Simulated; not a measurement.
# C₂H₅F₂GaO: a short trajectory

Aim: follow C₂H₅F₂GaO for 50 steps at constant energy (300 K) and see how far bonds stretch and how energy moves between motion and potential.

Program: an electronic-structure code, Gaussian basis. Level of theory: BLYP/6-31G* with D3(BJ) dispersion. These are calculated values, not measurements.

## Step 1: The relaxed structure

The geometry comes from an earlier relaxation with PBE0-D4 in a triple-zeta def2 set; it is a stationary point, not always the lowest conformer.

SMILES `CC[O][Ga]([F])[F]`, 11 atoms, charge 0, spin multiplicity 1.

Atoms are counted from 1 here; the program's logs count them from 0.

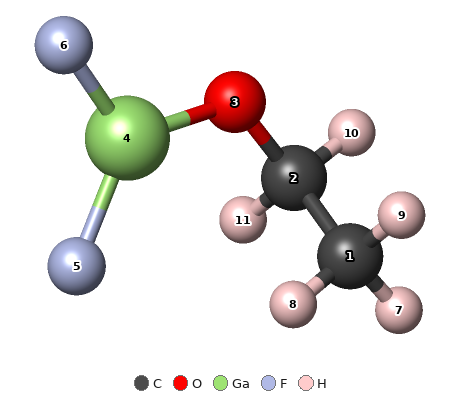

The geometry (carbon dark grey, oxygen red, gallium green, fluorine light blue, hydrogen pink); atoms are numbered from 1 in the order of the file.

As a file:

```
C    -0.0739   -1.2067    0.6782
C     0.9939   -0.2586    0.1860
O     0.5647    1.0958    0.1924
Ga   -0.7624    1.6536   -0.8097
F    -1.5361    0.6491   -2.0023
F    -1.3477    3.2767   -0.6776
H     0.3106   -2.2288    0.7223
H    -0.9364   -1.2097    0.0036
H    -0.4085   -0.9230    1.6785
H     1.8670   -0.2958    0.8445
H     1.3289   -0.5525   -0.8159
```

## Step 2: Dynamics

The input, in.yaml:

```yaml
crystal:
  periodic: [false, false, false]
  atoms:
    - {symbol: C, position_ang: [-0.073934, -1.206717, 0.678222]}
    - {symbol: C, position_ang: [0.993948, -0.258585, 0.185986]}
    - {symbol: O, position_ang: [0.564691, 1.095793, 0.192407]}
    - {symbol: Ga, position_ang: [-0.762439, 1.653609, -0.809653]}
    - {symbol: F, position_ang: [-1.536054, 0.649099, -2.002289]}
    - {symbol: F, position_ang: [-1.347694, 3.276684, -0.677636]}
    - {symbol: H, position_ang: [0.310569, -2.228823, 0.722312]}
    - {symbol: H, position_ang: [-0.936401, -1.209699, 0.003576]}
    - {symbol: H, position_ang: [-0.408537, -0.923039, 1.678466]}
    - {symbol: H, position_ang: [1.866989, -0.295799, 0.844469]}
    - {symbol: H, position_ang: [1.328881, -0.552534, -0.815858]}
basis:
  gaussian: {orbitals: "6-31G*"}
hamiltonian: {xc: {name: BLYP}, dispersion: d3bj}
md: {timestep: 0.5 fs, n_steps: 50, ensemble: nve, temperature: 300, initial_velocities: maxwell_boltzmann, seed: 859}
```

On the command line:

```sh
> dft run in.yaml --threads 4 --pin off --events-out ev --progress --plain --max-ram 10444MiB
```

The program printed:

```text
Functional definition: BLYP
  name "BLYP"
  cite "Becke, Phys. Rev. A 38, 3098 (1988) doi:10.1103/PhysRevA.38.3098"
  cite "Lee, Yang & Parr, Phys. Rev. B 37, 785 (1988) doi:10.1103/PhysRevB.37.785"
  parameter beta = 0.0042
  parameter a = 0.04918
  parameter b = 0.132
  parameter c = 0.2533
  parameter d = 0.349
  exchange = b88_x(beta = beta)
  correlation = lyp_c(a = a, b = b, c = c, d = d)
1337 factors; their error is unknown
mean field evaluation 1: about -61995.0006 eV, gradient 8.8e1 eV
mean field evaluation 2: about -61917.9087 eV, gradient 2.1e2 eV
mean field evaluation 4: about -62008.8359 eV, gradient 1.5e1 eV
mean field evaluation 8: about -62009.1799 eV, gradient 3.3e-1 eV
mean field evaluation 16: about -62009.1129 eV, gradient 4.1e-4 eV
mean field -62009.11291129 eV, -2278.7928682035 hartree, gradient 3.3e-5 eV, S^2 0.000000; 0 other end points of the search recorded, 0 dependent functions left out
the calculation of the forces begins
reference -62009.11328241 eV, -2278.7928818421 hartree; 37, 37 occupied and 83, 83 virtual orbitals, 1337 factors
md step     0: t =     0.00 fs  T =   300.0 K  F+E_penalty+E_count = -62009.53294702 eV  E_kin = 0.349002 eV  conserved = -62009.18394502 eV  (30 SCF iters)
these checks for a lower state are left out or cut short: starts, cluster_reference, orbital_swaps, neighbouring_geometries, increment
1337 factors; their error is unknown
mean field -62009.09602828 eV, -2278.7922477643 hartree, gradient 9.8e-6 eV, S^2 0.000000; 0 other end points of the search recorded, 0 dependent functions left out
the calculation of the forces begins
reference -62009.09639949 eV, -2278.7922614061 hartree; 37, 37 occupied and 83, 83 virtual orbitals, 1337 factors
md step     1: t =     0.50 fs  T =   285.7 K  F+E_penalty+E_count = -62009.51623568 eV  E_kin = 0.332379 eV  conserved = -62009.18385655 eV  (34 SCF iters)
these checks for a lower state are left out or cut short: starts, cluster_reference, orbital_swaps, neighbouring_geometries, increment
1337 factors; their error is unknown
mean field evaluation 32: about -62009.0709 eV, gradient 9.6e-6 eV
mean field -62009.07091558 eV, -2278.7913248898 hartree, gradient 9.6e-6 eV, S^2 0.000000; 0 other end points of the search recorded, 0 dependent functions left out
the calculation of the forces begins
reference -62009.07128693 eV, -2278.7913385367 hartree; 37, 37 occupied and 83, 83 virtual orbitals, 1337 factors
md step     2: t =     1.00 fs  T =   264.4 K  F+E_penalty+E_count = -62009.49125045 eV  E_kin = 0.307620 eV  conserved = -62009.18363054 eV  (34 SCF iters)
[... from here on, the SCF cycles and remarks between the steps are left out ...]
md step     3: t =     1.50 fs  T =   239.1 K  F+E_penalty+E_count = -62009.46151932 eV  E_kin = 0.278173 eV  conserved = -62009.18334674 eV  (33 SCF iters)
md step     4: t =     2.00 fs  T =   213.5 K  F+E_penalty+E_count = -62009.43146028 eV  E_kin = 0.248357 eV  conserved = -62009.18310373 eV  (34 SCF iters)
md step     5: t =     2.50 fs  T =   190.7 K  F+E_penalty+E_count = -62009.40487279 eV  E_kin = 0.221899 eV  conserved = -62009.18297365 eV  (35 SCF iters)
md step     6: t =     3.00 fs  T =   172.7 K  F+E_penalty+E_count = -62009.38382280 eV  E_kin = 0.200851 eV  conserved = -62009.18297208 eV  (33 SCF iters)
md step     7: t =     3.50 fs  T =   159.3 K  F+E_penalty+E_count = -62009.36838030 eV  E_kin = 0.185320 eV  conserved = -62009.18306065 eV  (33 SCF iters)
md step     8: t =     4.00 fs  T =   149.6 K  F+E_penalty+E_count = -62009.35717638 eV  E_kin = 0.173998 eV  conserved = -62009.18317797 eV  (33 SCF iters)
md step     9: t =     4.50 fs  T =   141.9 K  F+E_penalty+E_count = -62009.34833458 eV  E_kin = 0.165062 eV  conserved = -62009.18327296 eV  (33 SCF iters)
md step    10: t =     5.00 fs  T =   134.9 K  F+E_penalty+E_count = -62009.34027496 eV  E_kin = 0.156954 eV  conserved = -62009.18332142 eV  (33 SCF iters)
md step    11: t =     5.50 fs  T =   127.9 K  F+E_penalty+E_count = -62009.33213288 eV  E_kin = 0.148811 eV  conserved = -62009.18332166 eV  (34 SCF iters)
md step    12: t =     6.00 fs  T =   120.8 K  F+E_penalty+E_count = -62009.32383198 eV  E_kin = 0.140551 eV  conserved = -62009.18328143 eV  (34 SCF iters)
md step    13: t =     6.50 fs  T =   114.1 K  F+E_penalty+E_count = -62009.31599147 eV  E_kin = 0.132783 eV  conserved = -62009.18320811 eV  (33 SCF iters)
md step    14: t =     7.00 fs  T =   108.9 K  F+E_penalty+E_count = -62009.30980548 eV  E_kin = 0.126697 eV  conserved = -62009.18310846 eV  (32 SCF iters)
md step    15: t =     7.50 fs  T =   106.5 K  F+E_penalty+E_count = -62009.30689984 eV  E_kin = 0.123902 eV  conserved = -62009.18299766 eV  (34 SCF iters)
md step    16: t =     8.00 fs  T =   108.4 K  F+E_penalty+E_count = -62009.30905921 eV  E_kin = 0.126154 eV  conserved = -62009.18290555 eV  (33 SCF iters)
md step    17: t =     8.50 fs  T =   115.9 K  F+E_penalty+E_count = -62009.31773482 eV  E_kin = 0.134860 eV  conserved = -62009.18287435 eV  (33 SCF iters)
md step    18: t =     9.00 fs  T =   129.3 K  F+E_penalty+E_count = -62009.33338508 eV  E_kin = 0.150442 eV  conserved = -62009.18294276 eV  (31 SCF iters)
md step    19: t =     9.50 fs  T =   147.7 K  F+E_penalty+E_count = -62009.35490219 eV  E_kin = 0.171781 eV  conserved = -62009.18312121 eV  (33 SCF iters)
md step    20: t =    10.00 fs  T =   168.6 K  F+E_penalty+E_count = -62009.37948376 eV  E_kin = 0.196108 eV  conserved = -62009.18337580 eV  (32 SCF iters)
md step    21: t =    10.50 fs  T =   188.7 K  F+E_penalty+E_count = -62009.40318153 eV  E_kin = 0.219550 eV  conserved = -62009.18363203 eV  (33 SCF iters)
md step    22: t =    11.00 fs  T =   204.8 K  F+E_penalty+E_count = -62009.42204932 eV  E_kin = 0.238246 eV  conserved = -62009.18380327 eV  (33 SCF iters)
md step    23: t =    11.50 fs  T =   214.6 K  F+E_penalty+E_count = -62009.43347265 eV  E_kin = 0.249646 eV  conserved = -62009.18382679 eV  (33 SCF iters)
md step    24: t =    12.00 fs  T =   217.8 K  F+E_penalty+E_count = -62009.43711852 eV  E_kin = 0.253424 eV  conserved = -62009.18369427 eV  (34 SCF iters)
md step    25: t =    12.50 fs  T =   216.3 K  F+E_penalty+E_count = -62009.43504710 eV  E_kin = 0.251587 eV  conserved = -62009.18346033 eV  (34 SCF iters)
md step    26: t =    13.00 fs  T =   212.9 K  F+E_penalty+E_count = -62009.43086737 eV  E_kin = 0.247646 eV  conserved = -62009.18322098 eV  (34 SCF iters)
md step    27: t =    13.50 fs  T =   210.8 K  F+E_penalty+E_count = -62009.42826868 eV  E_kin = 0.245199 eV  conserved = -62009.18306946 eV  (34 SCF iters)
md step    28: t =    14.00 fs  T =   211.9 K  F+E_penalty+E_count = -62009.42959850 eV  E_kin = 0.246546 eV  conserved = -62009.18305244 eV  (34 SCF iters)
md step    29: t =    14.50 fs  T =   216.6 K  F+E_penalty+E_count = -62009.43514473 eV  E_kin = 0.251993 eV  conserved = -62009.18315180 eV  (34 SCF iters)
md step    30: t =    15.00 fs  T =   223.6 K  F+E_penalty+E_count = -62009.44337868 eV  E_kin = 0.260072 eV  conserved = -62009.18330621 eV  (34 SCF iters)
md step    31: t =    15.50 fs  T =   230.7 K  F+E_penalty+E_count = -62009.45186665 eV  E_kin = 0.268417 eV  conserved = -62009.18345008 eV  (33 SCF iters)
md step    32: t =    16.00 fs  T =   236.2 K  F+E_penalty+E_count = -62009.45828502 eV  E_kin = 0.274744 eV  conserved = -62009.18354141 eV  (33 SCF iters)
md step    33: t =    16.50 fs  T =   238.6 K  F+E_penalty+E_count = -62009.46110193 eV  E_kin = 0.277535 eV  conserved = -62009.18356732 eV  (33 SCF iters)
md step    34: t =    17.00 fs  T =   237.5 K  F+E_penalty+E_count = -62009.45981945 eV  E_kin = 0.276285 eV  conserved = -62009.18353448 eV  (34 SCF iters)
md step    35: t =    17.50 fs  T =   233.3 K  F+E_penalty+E_count = -62009.45491615 eV  E_kin = 0.271463 eV  conserved = -62009.18345338 eV  (35 SCF iters)
md step    36: t =    18.00 fs  T =   227.2 K  F+E_penalty+E_count = -62009.44768472 eV  E_kin = 0.264349 eV  conserved = -62009.18333528 eV  (34 SCF iters)
md step    37: t =    18.50 fs  T =   220.8 K  F+E_penalty+E_count = -62009.44003089 eV  E_kin = 0.256834 eV  conserved = -62009.18319711 eV  (31 SCF iters)
md step    38: t =    19.00 fs  T =   215.8 K  F+E_penalty+E_count = -62009.43417135 eV  E_kin = 0.251103 eV  conserved = -62009.18306820 eV  (34 SCF iters)
md step    39: t =    19.50 fs  T =   214.2 K  F+E_penalty+E_count = -62009.43213887 eV  E_kin = 0.249147 eV  conserved = -62009.18299193 eV  (34 SCF iters)
md step    40: t =    20.00 fs  T =   216.7 K  F+E_penalty+E_count = -62009.43510905 eV  E_kin = 0.252099 eV  conserved = -62009.18300988 eV  (34 SCF iters)
md step    41: t =    20.50 fs  T =   223.2 K  F+E_penalty+E_count = -62009.44277655 eV  E_kin = 0.259638 eV  conserved = -62009.18313866 eV  (34 SCF iters)
md step    42: t =    21.00 fs  T =   231.9 K  F+E_penalty+E_count = -62009.45312817 eV  E_kin = 0.269776 eV  conserved = -62009.18335213 eV  (34 SCF iters)
md step    43: t =    21.50 fs  T =   240.1 K  F+E_penalty+E_count = -62009.46287288 eV  E_kin = 0.279291 eV  conserved = -62009.18358227 eV  (34 SCF iters)
md step    44: t =    22.00 fs  T =   244.8 K  F+E_penalty+E_count = -62009.46849819 eV  E_kin = 0.284755 eV  conserved = -62009.18374323 eV  (34 SCF iters)
md step    45: t =    22.50 fs  T =   244.0 K  F+E_penalty+E_count = -62009.46758527 eV  E_kin = 0.283818 eV  conserved = -62009.18376732 eV  (35 SCF iters)
md step    46: t =    23.00 fs  T =   237.4 K  F+E_penalty+E_count = -62009.45983213 eV  E_kin = 0.276195 eV  conserved = -62009.18363731 eV  (35 SCF iters)
md step    47: t =    23.50 fs  T =   226.8 K  F+E_penalty+E_count = -62009.44729231 eV  E_kin = 0.263892 eV  conserved = -62009.18340059 eV  (35 SCF iters)
md step    48: t =    24.00 fs  T =   215.3 K  F+E_penalty+E_count = -62009.43363306 eV  E_kin = 0.250480 eV  conserved = -62009.18315349 eV  (34 SCF iters)
md step    49: t =    24.50 fs  T =   206.0 K  F+E_penalty+E_count = -62009.42267033 eV  E_kin = 0.239675 eV  conserved = -62009.18299526 eV  (35 SCF iters)
these checks for a lower state are left out or cut short: starts, cluster_reference, orbital_swaps, neighbouring_geometries, increment
1337 factors; their error is unknown
mean field -62009.00719251 eV, -2278.7889831102 hartree, gradient 1.4e-5 eV, S^2 0.000000; 0 other end points of the search recorded, 0 dependent functions left out
the calculation of the forces begins
reference -62009.00756786 eV, -2278.7889969038 hartree; 37, 37 occupied and 83, 83 virtual orbitals, 1337 factors
1337 factors; their error is unknown
mean field evaluation 416: about -62001.7244 eV, gradient 6.1e1 eV
mean field -62009.00719251 eV, -2278.7889831102 hartree, gradient 3.4e-5 eV, S^2 0.000000; 1 other end points of the search recorded, 0 dependent functions left out
the calculation of the forces begins
reference -62009.00756786 eV, -2278.7889969038 hartree; 37, 37 occupied and 83, 83 virtual orbitals, 1337 factors
md step    50: t =    25.00 fs  T =   201.0 K  F+E_penalty+E_count = -62009.41685327 eV  E_kin = 0.233873 eV  conserved = -62009.18298044 eV  (33 SCF iters)
Total energy: -62009.41722862 eV, -2278.8040516590 hartree
Atom 0 at    -0.082406    -1.249090     0.702966 Å, force     2.243754    -0.032111     0.275181 eV/Å
Atom 1 at     1.029906    -0.260457     0.171586 Å, force     0.021338    -0.259711    -0.101200 eV/Å
Atom 2 at     0.624515     1.171183     0.208000 Å, force    -0.070629    -1.032062     0.024615 eV/Å
Atom 3 at    -0.822218     1.639716    -0.796526 Å, force     0.480888     0.201732    -0.190989 eV/Å
Atom 4 at    -1.491687     0.597776    -2.083607 Å, force     0.041035     0.307886     0.445859 eV/Å
Atom 5 at    -1.250576     3.357135    -0.665352 Å, force    -0.133845    -0.460224    -0.085915 eV/Å
Atom 6 at     0.297827    -2.296847     0.658805 Å, force    -0.031547     0.315030    -0.160975 eV/Å
Atom 7 at    -0.989698    -1.216913     0.141711 Å, force    -0.972872     0.250950    -0.746766 eV/Å
Atom 8 at    -0.271279    -1.061768     1.755215 Å, force    -0.279228     0.296429     0.481375 eV/Å
Atom 9 at     1.992952    -0.350502     0.770081 Å, force    -1.033379     0.269122    -0.228098 eV/Å
Atom 10 at     1.322843    -0.541287    -0.870508 Å, force    -0.265516     0.142959     0.286913 eV/Å
Dipole moment:     0.133619    -0.512475     0.186317 e Å
```

Run time: 80 s. Hardware: 4 threads of Arm Neoverse V1, shared host.

## Step 3: The trajectory

Every 4 steps, with energies from the start:

```csv
time (fs),T (K),potential (meV),conserved (meV),O3–Ga4 (Å)
0.0,300,0.0,0.00,1.754
2.0,213,101.5,0.84,1.742
4.0,150,175.8,0.77,1.732
6.0,121,209.1,0.66,1.725
8.0,108,223.9,1.04,1.721
10.0,169,153.5,0.57,1.720
12.0,218,95.8,0.25,1.723
14.0,212,103.3,0.89,1.729
16.0,236,74.7,0.40,1.740
18.0,227,85.3,0.61,1.754
20.0,217,97.8,0.93,1.771
22.0,245,64.4,0.20,1.790
24.0,215,99.3,0.79,1.812
```

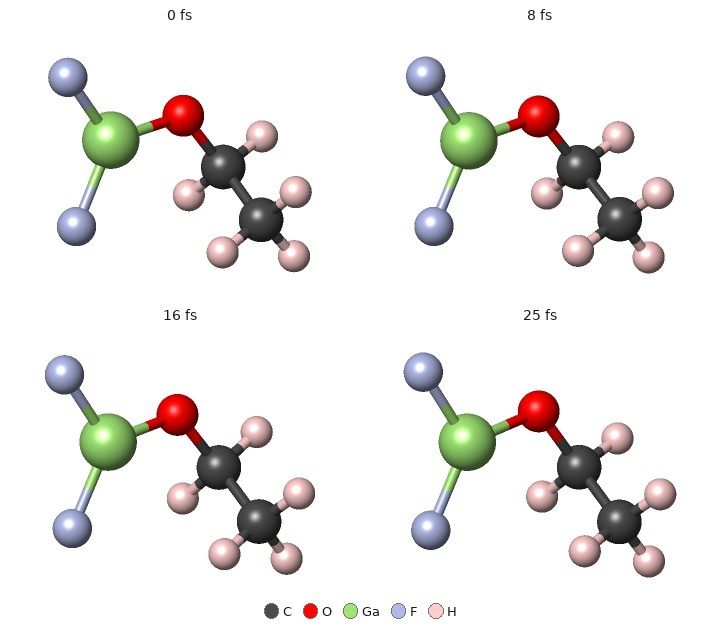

Four frames; sticks are those of the first frame.

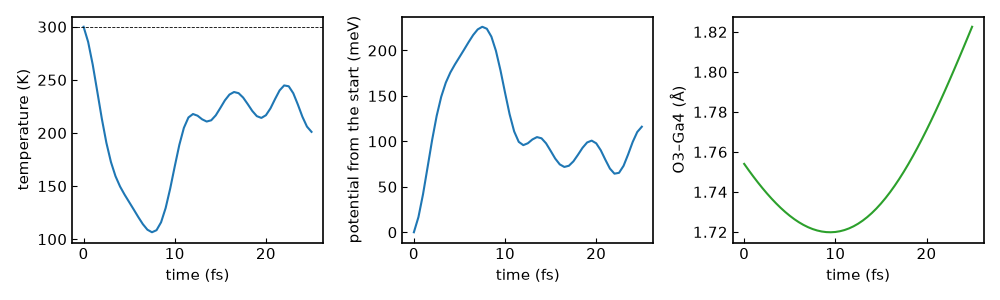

Temperature (the set value dashed), potential energy and the bond that swings most.

Positions (Å) and forces (eV/Å) at 25.0 fs:

```xyz
11

C    -0.082   -1.249    0.703    2.244   -0.032    0.275
C     1.030   -0.260    0.172    0.021   -0.260   -0.101
O     0.625    1.171    0.208   -0.071   -1.032    0.025
Ga   -0.822    1.640   -0.797    0.481    0.202   -0.191
F    -1.492    0.598   -2.084    0.041    0.308    0.446
F    -1.251    3.357   -0.665   -0.134   -0.460   -0.086
H     0.298   -2.297    0.659   -0.032    0.315   -0.161
H    -0.990   -1.217    0.142   -0.973    0.251   -0.747
H    -0.271   -1.062    1.755   -0.279    0.296    0.481
H     1.993   -0.351    0.770   -1.033    0.269   -0.228
H     1.323   -0.541   -0.871   -0.266    0.143    0.287
```

## Step 4: Results

| quantity | value |
| --- | --- |
| length | 50 steps of 0.5 fs |
| temperature, first and last frame | 300, 201 K |
| temperature, second half | mean 224 K, from 201 to 245 K |
| swing of the potential | 226 meV |
| largest change of the conserved energy | 1.07 meV |
| range of O3–Ga4 | 1.720 to 1.823 Å |

**Reading.** The temperature starts at 300 K and ranges from 107 to 300 K; in so small a system it swings widely. The conserved energy moves by 1.07 meV, 0.5 % of the potential's swing, so the step is short enough for this stretch. O3–Ga4 swings as far as any bond, by 0.10 Å; no bond breaks. A run of 25 fs gives no averages.
